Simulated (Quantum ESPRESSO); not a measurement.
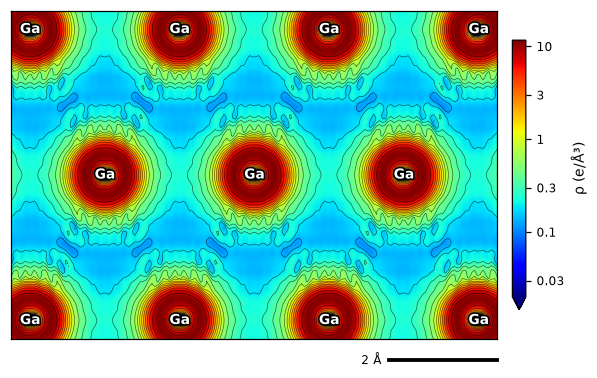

Ga. Valence pseudo-density on the (011) plane of the conventional cell.

Space group I4/mmm; a structure from a database of computed crystals, not necessarily the ambient phase.

These are results of Quantum ESPRESSO 7.5, Quantum ESPRESSO Kohn-Sham DFT of a periodic cell, r2SCAN-X with D2, SG15 PBE 1.2, not measurements.

```
Ga
1.0
     2.76880    0.00000    0.00000
     0.00000    2.76880    0.00000
     0.00000    0.00000    4.62245
Ga
2
Direct
  0.00000 0.00000 0.00000
  0.50000 0.50000 0.50000
```

Question: Describe what can be read from this map.

Answer: The plane passes through Ga nuclei.
Ga–Ga (2.77 Å): ρ at the midpoint is about 0.24 e/Å³.
Between the atoms the lowest density in this plane is 0.11 e/Å³.

The r2SCAN-X+D2 single point behind this needed 13 min (wall time) on 2 threads of Arm Neoverse V1. The host was shared, so the time is rough.
